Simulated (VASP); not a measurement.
# PbTe: density of states

PbTe (space group Fm3̄m, No. 225); a = 6.462 Å. Calculated in VASP with the r²SCAN functional (6 × 6 × 6 k-points). Zero is the top of the valence band.

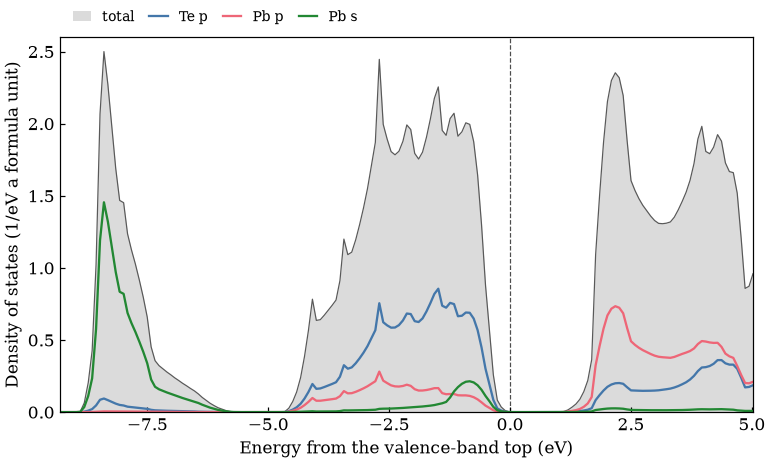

On the mesh of the run the filled and the empty states are 1.02 eV apart. From about −4.6 eV up to zero the filled states follow one another without a break and hold 6 electrons a formula unit; taken together they are mainly Te p (about 35 %). The next group, from −8.8 to −5.9 eV, holds 2 electrons: mostly Pb s (about 55 %). The run's other 12 electrons a formula unit lie deeper. Gaps from r²SCAN tend to be too small. Shares are parts of the total, and like the curves by orbital they count only what lies inside spheres round the atoms. The run leaves out spin–orbit coupling, which for Pb and Te splits and shifts bands noticeably.

Run time: 64 s on 2 MPI ranks of AMD EPYC 7R43 (Zen 3), shared host (VASP, SCF and DOS, r2SCAN, TePb, 2 atoms, k-mesh 6×6×6, cutoff 400 eV).
